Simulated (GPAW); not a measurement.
Consider HfN.

```
Hf N
1.0
     2.19649   -0.13524   -2.17954
    -0.11897    2.23333   -2.16328
     2.17843    2.23154    0.11718
Hf N
1 1
Direct
  0.99978 0.99991 0.99871
  0.50022 0.50009 0.50129
```

Space group P1; computed pressure about 7 GPa in this cell.

Level of theory: Kohn-Sham DFT of a periodic cell, PBE, GPAW PAW data sets (gpaw-data 1.2.1) in GPAW 26.7.0.

> What will maps of the valence pseudo-density and electron localisation function show?

Hf–Hf (3.10 Å): ρ is about 0.2 e/Å³ halfway; the ELF is about 0.15 at the midpoint: no shared electron pair shows on this line.
Hf–N (2.30 Å): ρ at the midpoint is about 0.44 e/Å³; the ELF peaks at about 0.80 in the valence shell of N, 0.6 Å from its nucleus, and drops to about 0.15 between the two atoms; no shared electron pair shows on this line.

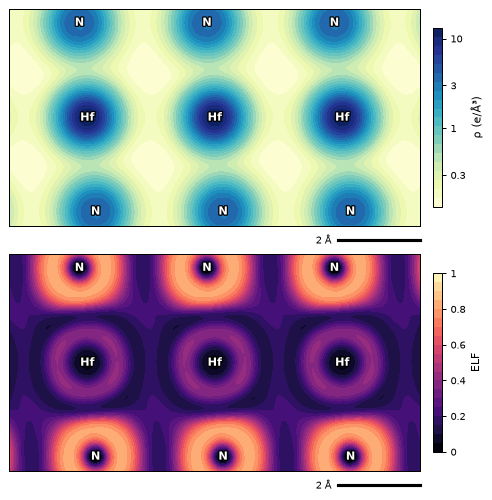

Computed valence pseudo-density and electron localisation function on the (011̄) plane of the standardised cell, in this order. 

Core electrons are frozen (PAW), and the valence fields are smoothed inside the atomic spheres.

Time and hardware: the PBE single point behind this (2 atoms in its input) needed 4.8 min of wall time on one thread of Arm Neoverse V1. The host was shared with other jobs, which can slow a run.
